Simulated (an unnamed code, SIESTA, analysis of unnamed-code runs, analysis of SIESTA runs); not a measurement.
# H_Br in LiBr (Fm-3m): how far do the levels depend on the basis, the k-points and the program? (SIESTA and the unnamed code), part 4 of 4

We place the charge-transition levels of H_Br in LiBr (Fm-3m) with atom-centred orbitals, then repeat the energies at other levels of method to see what holds. Model: a cell of 54 host atoms with 1 Br taken out and 1 H put in.

SIESTA and the unnamed code ; SIESTA numerical-orbital DFT, PBEsol, DZP basis, PseudoDojo 0.4.1 potentials converted to PSML; charged supercells in a uniform background, point-charge correction with alignment at far sites.

So far. Step 6 (Corrections and levels): So at this level: (+1/0) at 0.42 eV (0.59 without the correction) and (0/−1) at 5.78 eV (5.61 without the correction), in a gap of 5.54 eV. (0/−1) lies outside the gap, so the charge beyond is not the lowest at any Fermi level in the gap, within the error of the correction. Step 7 (SIESTA, PBEsol, DZP, 2×2×2): Against the first level the gap goes from 5.54 to 5.54 eV, and the level that moves most, (+1/0), from 0.42 to 0.50 eV.

### 8. The unnamed code, plane waves, PBEsol, k = ¼

Level of this step: plane-wave PAW DFT, PBEsol; relaxation of all atoms of a defect supercell at fixed charge in a uniform background (unnamed code).

Atom-centred orbitals carry an error that no single cutoff controls. Plane waves with PAW potentials have none of it, so this rung gives the same functional near its basis-set limit; host and defect cells are relaxed again from the structures above. The defect cells stay at one point at (¼, ¼, ¼).

Input file input.yaml:

```yaml
crystal:
  lattice:
    - [0.001944, 8.040639, 8.040639]
    - [8.040639, 0.001944, 8.040639]
    - [8.040639, 8.040639, 0.001944]
  atoms:
    - { symbol: Li, position: [0.0005955207, -1.88825e-05, -0.0007921423] }
    - { symbol: Br, position: [0.1669681791, 0.166740779, 0.1670455549] }
[... 25 atom lines left out ...]
    - { symbol: H, position: [0.4949771011, 0.4990638341, 0.5060124744] }
    - { symbol: Li, position: [0.3543974722, 0.3544182467, 0.6397564764] }
[... 3 atom lines left out ...]
    - { symbol: Li, position: [0.3523374365, 0.640790724, 0.3528706076] }
[... 1 atom line left out ...]
    - { symbol: Li, position: [0.3599635729, 0.6453440979, 0.6460572734] }
[... 11 atom lines left out ...]
    - { symbol: Li, position: [0.6455376365, 0.3598610435, 0.6466885696] }
[... 3 atom lines left out ...]
    - { symbol: Li, position: [0.6497830009, 0.6497765322, 0.3569624623] }
[... 2 atom lines left out ...]
    - { symbol: Br, position: [0.8330962966, 0.8329553533, 0.8328845707] }
total_charge: -1
basis:
  ecutwfc: 420
  xc_grid: 2
hamiltonian:
  xc: pbesol
kpoints:
  mp_grid: { grid: [1, 1, 1], shift: [0.25, 0.25, 0.25] }
magnetization:
  spin_polarized: true
  initial_magnetization: 1
  spin_locking: { lock_magnetization: hard }
scf:
  occupations: { method: fermi_dirac, width: 0.01 }
  max_iter: 200
output:
  forces: true
  eigenvalues: unsolved
  write_density: true
  write_potential: true
  volumetric_format: npy
relax:
  f_tol: 0.03
  max_steps: 70
```

The run is started by

```
$ dft run input.yaml --threads 2 --pin off --max-ram 3768MiB --backend cpu --events-out ev --progress --plain --runs-dir out
```

Numbers of over 12 decimals in the logs are rounded to 6 here.

Log:

```text
[... repeated set-up lines and file paths are left out, and long positions are rounded to six places ...]
settings of this run that can trade accuracy for cost: output.eigenvalues: unsolved. Do not mix this run's numbers with those of runs without the same settings; the input reference describes each key
The last accepted step is kept in <dir> (removed where the run ends without a failure and the disk answers)
Engine: dft, aarch64-unknown-linux-gnu
Pseudopotentials: kind: paw
Pseudopotential: Li, paw, valence charge 3, recommended cutoff 420 eV (normal), Li.paw
Pseudopotential: Br, paw, valence charge 7, recommended cutoff 420 eV (normal), Br.paw
Pseudopotential: H, paw, valence charge 1, recommended cutoff 420 eV (normal), H.paw
Functional definition: PBEsol
  exchange = pbesol_x
  correlation = pbesol_c
Crystal: 54 atoms, lattice volume = 1039.308 Å³
Basis set: ecut = 420 eV, 20179 PW (Γ), exchange–correlation on 160×160×160 points (8 copies of the dense FFT grid, shifted against one another)
Bands: 187, of which v1, the nominal top of the filled ones, is band 133 counted from 1 (132 counted from 0)
Symmetry: 1 space group operations
Space group: P1 (ITA 1), of the structure as read, at distance tolerance 1.0e-4 Å
Magnetic group: BNS 1.1 (UNI 1), of the structure as read, at distance tolerance 1.0e-4 Å
k-points: 1
Non-local potential: Li, projectors of the file, l = 0: 3, l = 1: 2, l = 2: 1
Non-local potential: Br, projectors of the file, l = 0: 2, l = 1: 2, l = 2: 2
Non-local potential: H, projectors of the file, l = 0: 2, l = 1: 1
PAW form: soft (Blöchl's): semilocal exchange-correlation on the pseudo side does not see the compensation charge
PAW frozen core: Br, regenerated for the run's functional, and the local potential with it (the file was generated under x = pbe(κ = 0.804, μ = 0.219515), c = pbe(β = 0.066725))
PAW one-centre angular grid: Li, 110 points (default); XC on 64 Gauss nodes
PAW one-centre angular grid: Br, 110 points (default); XC on 64 Gauss nodes
PAW one-centre angular grid: H, 110 points (default); XC on 64 Gauss nodes
Initial density: superposition of atomic densities (chi_scale 0.1, normalization cell, long waves kept (reshape's long-wave potential 0.24 eV rms))
Starting moments: Σ|m| = 1 μB on 54 of 54 sites
Initial wavefunctions: pseudopotential atomic-orbital guess
Functional: x = pbesol(κ = 0.804, μ = 0.123457), c = pbesol(β = 0.046)
SCF iter   1: F=—  HF=-76720.951614 eV  |F-HF|=—  |Δ(HF+E_count)|=         —  Δρ=1.31e-2 (↑1.20e-2 ↓1.31e-2)  dr2=1.29e1  dr2_m=5.43e-2  M=1.000 μB ∫|m|=1.005 μB  β_m=0.30  ethr=3.10e-3  ⟨swp⟩=9.0  Hψ=2127  notcnv=0  defer=70
preconditioner: auto → Resta (q_TF=auto, 2.173 Å⁻¹)  ε∞=3.8  [insulator: Δε(μ)=0.643 eV  Ē_g=8.611 eV  σ=0.010 eV  W_gap=1.00  n_scr=168 (ndim 8)  ℏωp=14.5 eV  f_vac=0.000  D(μ)=0.00/eV (n_scr^D=0)  ε∞_Penn≈3.8]
spin=Collinear: Resta preconditioning applied to the charge; magnetization (m = ρ↑ − ρ↓) channel mixes plain (no charge-response kernel on spin).
SCF iter   2: F=—  HF=-76718.972330 eV  |F-HF|=—  |Δ(HF+E_count)|=    1.98e0  Δρ=9.26e-3 (↑8.39e-3 ↓9.26e-3)  dr2=6.18e0  dr2_m=2.67e-2  M=1.000 μB ∫|m|=1.007 μB  β_m=0.64  ethr=3.10e-3  ⟨swp⟩=2.0  Hψ=441  notcnv=0  defer=100
SCF iter   3: F=—  HF=-76717.118420 eV  |F-HF|=—  |Δ(HF+E_count)|=    1.85e0  Δρ=1.72e-3 (↑1.66e-3 ↓1.72e-3)  dr2=1.51e-1  dr2_m=2.28e-3  M=1.000 μB ∫|m|=1.051 μB  β_m=0.82  ethr=2.33e-3  ⟨swp⟩=3.5  Hψ=716  notcnv=0  defer=93
SCF iter   4: F=—  HF=-76717.126331 eV  |F-HF|=—  |Δ(HF+E_count)|=   7.91e-3  Δρ=3.71e-4 (↑3.71e-4 ↓2.89e-4)  dr2=6.22e-3  dr2_m=1.98e-4  M=1.000 μB ∫|m|=1.051 μB  β_m=0.89  ethr=5.71e-5  ⟨swp⟩=5.0  Hψ=618  notcnv=0  defer=92
[...]
relax step  14: F+E_penalty+E_count = -76717.60394670 eV  Δ(F+E_penalty+E_count) = -3.500e-4 eV  max|allowed force component| = 6.081e-3 eV/Å  Δτ_max = 0.0112 Å  (6 SCF iters, accepted)
relax step  16: F+E_penalty+E_count = -76717.60478314 eV  Δ(F+E_penalty+E_count) = -5.386e-4 eV  max|allowed force component| = 1.044e-2 eV/Å  Δτ_max = 0.0498 Å  (7 SCF iters, accepted)
SCF converged after 7 iterations
Stability checked in part: among states of this total moment the steps that led to this state did not find it unstable. No probe was made; neither looks for a lower state of another moment (fixed_total_moment; see scf.lower_state_search)
Magnetization: 1.0000 μB (133.0000 up, 132.0000 down)
Absolute magnetization: 1.0516 μB (∫|ρ↑−ρ↓|, with the PAW one-centre terms)
Spin contamination: 0.0022 ħ² per cell (⟨S²⟩ above its minimum at these occupations)
Per-site moments (μB) at R_I (Å): [(0.000155531, 1.086364), (0.000562527, 1.104236), (0.00297875, 1.101899), [... 51 left out ...]
Free energy (F): -76717.604783 eV
Harris-Foulkes:  -76717.604783 eV  (|F-HF|=1.31e-10)
Internal energy: -76717.604783 eV  (E = F + TS)
E sigma→0 (E₀):  -76717.604783 eV
Fermi energy:    7.133899 (↑ 7.316171, ↓ 5.320989) eV
--- Per-component energies (eV) ---
  E_band       = -2621.527032
  E_kinetic    = 4116.559272
  E_local      = -8075.647254  (includes V_loc(G=0)·N_el)
  E_nonlocal   = 948.542913
  E_hartree    = 2069.957910
  E_xc         = -7132.349043
  E_vxc        = -3130.867702  (∫ρ·V_xc dr)
  E_paw        = -57803.139400  (= ΣΔE_a)
  E_vpaw       = -620.029214  (= ΣTr[D̂ρ^β])
  E_aug_tail   = -0.000850  (compensation charges beyond the density's cutoff)
  E_ewald      = -10843.927359
  E_core_change = 2.399029  (= ΣΔE_core)
  E_smearing   = -0.000000  (= −TS)
  E_closure    = 0.000000  (closes the sum)
  E_deformation_potential = -11.188949  (in the stress; not in F)
  Σ components = -76717.604783   (vs F -76717.604783, Δ=0.00e0)
--- Forces (eV/Å), atoms counted from 1 ---
  atom   1  Li     0.00155386    -0.00186682    -0.00114767
  atom   2  Br     0.00089644     0.00080194     0.00057925
  [... 25 atoms left out ...]
  atom  28  H     -0.00613455     0.00101500     0.00485590
  atom  29  Li     0.00175944     0.00313518    -0.00292764
  [... 2 atoms left out ...]
  atom  32  Br    -0.00112179    -0.00163002    -0.00153304
  atom  33  Li     0.00548716     0.00752226     0.00433384
  [... 1 atom left out ...]
  atom  35  Li     0.01043665     0.00200645     0.00412594
  [... 4 atoms left out ...]
  atom  40  Br    -0.00482126     0.00341294     0.00019410
  [... 3 atoms left out ...]
  atom  44  Br    -0.00403655    -0.00012232     0.00129945
  atom  45  Li    -0.00545448     0.00443631     0.00214999
  [... 1 atom left out ...]
  atom  47  Li     0.00568242    -0.00715583     0.00448501
  [... 3 atoms left out ...]
  atom  51  Li     0.00831463     0.00425313     0.00139392
  [... 3 atoms left out ...]
  max |Σ_I F_I| component: 3.16e-5 eV/Å
--- Band table (eV) ---
  k-point 0 ↑: bands = ["-41.3055", "-41.3052", "-41.2918", "-41.2907", [... 179 left out ...] "11.3182", "11.3357", "11.3381", "11.3541"]
  k-point 0 ↓: bands = ["-41.3052", "-41.3050", "-41.2917", "-41.2906", [... 179 left out ...] "11.3253", "11.3482", "11.3538", "11.3654"]
--- Relaxed structure (16 steps of the walk, 16 accepted, 0 SCFs on fresh bases) ---
  F+E_penalty+E_count = -76717.60478314 eV   max|allowed force component| = 1.044e-2 eV/Å
  atoms:
    - { symbol: Li, position: [-0.000477, -0.003192, -0.001177] }
    - { symbol: Br, position: [0.167493, 0.165460, 0.166464] }
    [... 25 atoms left out ...]
    - { symbol: H, position: [0.528741, 0.555873, 0.536349] }
    - { symbol: Li, position: [0.343319, 0.339909, 0.647975] }
    [... 2 atoms left out ...]
    - { symbol: Br, position: [0.500196, 0.827403, 0.171569] }
    - { symbol: Li, position: [0.346344, 0.643325, 0.345476] }
    [... 1 atom left out ...]
    - { symbol: Li, position: [0.365948, 0.647879, 0.641995] }
    [... 4 atoms left out ...]
    - { symbol: Br, position: [0.830625, 0.168318, 0.499440] }
    [... 3 atoms left out ...]
    - { symbol: Br, position: [0.829830, 0.498420, 0.170097] }
    - { symbol: Li, position: [0.649075, 0.339870, 0.342367] }
    [... 1 atom left out ...]
    - { symbol: Li, position: [0.624362, 0.382958, 0.626861] }
    [... 3 atoms left out ...]
    - { symbol: Li, position: [0.635797, 0.643991, 0.370579] }
    [... 3 atoms left out ...]
settings of this run that can trade accuracy for cost: output.eigenvalues: unsolved. Do not mix this run's numbers with those of runs without the same settings; the input reference describes each key
```

The job ended after 16 min (2 threads of Arm Neoverse N1, shared host; peak memory 2.1 GiB).

```tsv
charge	moment (μB)	outcome	structures computed	largest displacement of a host atom from its site (Å)	lowest empty less highest filled level (eV)	time
0	0	converged	11	0.46	5.25	4.4 min
−1	1	converged	16	0.67	0.77	16 min
+1	1	converged	15	0.25	1.61	18 min
```

The new relaxations moved atoms by at most 1.40 Å, enough that the two programs may not describe the same structure in every state.

By state, in eV; the first energy still holds the atoms taken out or put in:

```tsv
charge	moment (μB)	energy over the host, electrons at the valence top	point-charge term	potential shift at far sites	its spread	correction
−1	1	2728.21	0.163	-0.226	0.035	0.388
0	0	2723.54	0.000	-	-	0.000
+1	1	2723.04	0.163	-0.227	0.033	-0.065
```

Against the first level the gap goes from 5.54 to 5.11 eV, and the level that moves most, (0/−1), from 5.78 to 5.06 eV; the structures changed too, so the states may differ in kind.

### 9. Side by side

Gap and levels in eV, each above its own valence top, and the processor time of the defect runs (shared machines):

```tsv
level of method	gap	(+1/0)	(0/−1)	runs	core time
SIESTA, PBEsol, DZP, k = ¼	5.54	0.42	5.78	relaxations	–
SIESTA, PBEsol, DZP, 2×2×2	5.54	0.50	5.86	single points	–
unnamed code, plane waves, PBEsol, k = ¼	5.11	0.57	5.06	relaxations	74 min
```

Values below zero or above the gap of their row lie outside the gap.

Formation energies in eV with the Fermi level at the valence top and the elements as references, each run at its own level:

```tsv
level of method	+1	0	−1
SIESTA, PBEsol, DZP, k = ¼	3.34	3.75	9.54
SIESTA, PBEsol, DZP, 2×2×2	3.48	3.98	9.83
unnamed code, plane waves, PBEsol, k = ¼	2.11	2.68	7.73
```

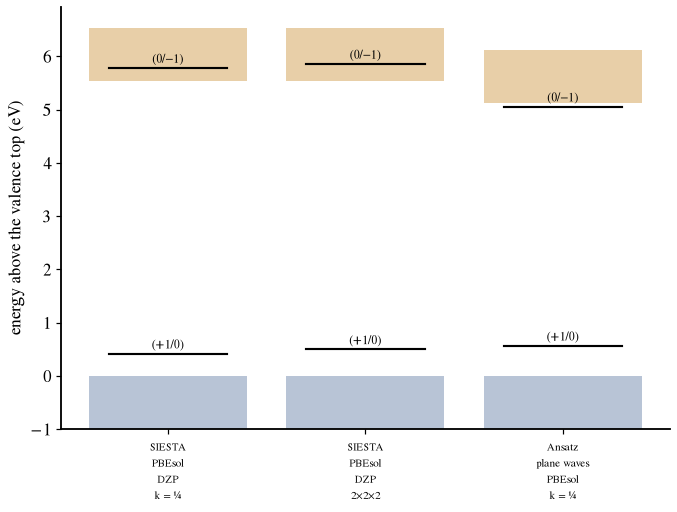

Transition levels between the valence band (below) and the conduction band (above), by level of method.

### 10. Results

```
gap of the host (SIESTA, PBEsol)                                                        : 5.54 eV
largest difference in a level, orbitals against plane waves                             : 0.73 eV
difference in the gap, orbitals less plane waves                                        : 0.43 eV
formation energy, orbitals less plane waves                                             : 1.08 to 1.80 eV
largest shift of a level that keeps clear of the band edges, SIESTA, PBEsol, DZP, 2×2×2 : 0.08 eV
level (plus 1/0), SIESTA, PBEsol, DZP, k = ¼                                            : 0.42 eV above the valence top
level (plus 1/0), the unnamed code, plane waves, PBEsol, k = ¼                                    : 0.57 eV above the valence top
level (0/minus 1), the unnamed code, plane waves, PBEsol, k = ¼                                   : 5.06 eV above the valence top
```

At the level trusted most (unnamed code, plane waves, PBEsol, k = ¼) the charge changes at 0.57 eV (+1/0) and 5.06 eV (0/−1) above the valence top, in a gap of 5.11 eV. (0/−1) lies within 0.15 eV of a band edge, so whether the charge beyond is stable at all is within the error of the correction. Orbitals and plane waves agree on the levels within 0.73 eV ((0/−1) differs most) and on the gap within 0.43 eV; for the levels that is more than basis and potentials usually give: a state may differ in structure or in where its carrier sits. Formation energies differ by 1.08 to 1.80 eV, more than the levels do; unlike the levels they hold the errors of basis and potentials for the reference phases and for the atoms added or removed. Going to PBEsol, DZP, 2×2×2 moves the levels that keep clear of the band edges by at most 0.08 eV. Only the charges −1, 0 and +1 were placed; others may be stable too. With an energy shift of 0.02 Ry the orbitals are short, and the error of so confined a basis cancels only in part between crystal, metal and molecule, so SIESTA's formation energies here are rough. Keep in mind: one k-point off the zone centre stands for the whole zone; PBEsol makes the gap too small and tends to spread out bound carriers.

[Logs are printed without paths, hosts, clocks, repeated set-up lines and the standing remarks that a program may print on its own settings, such as how far it seeks lower states.]

[Hosts, paths, dates, database ids (printed as entryN), source tags and the programs' standing remarks are cut or masked in the printed files.]

[For some hosts the program warned that the k-mesh of the response run may be too coarse for force constants and the static dielectric constant; such warnings are not shown here.]

[Charge tables in the logs are Mulliken or Hirshfeld populations, whose sizes and signs can differ; where basis functions stand at a vacancy, SIESTA counts their charge against the missing atom's valence.]

[In relaxation paths of CP2K, step 0 can be the structure after the first move, since the trajectory file begins there, and the last row can be the final structure solved once more.]
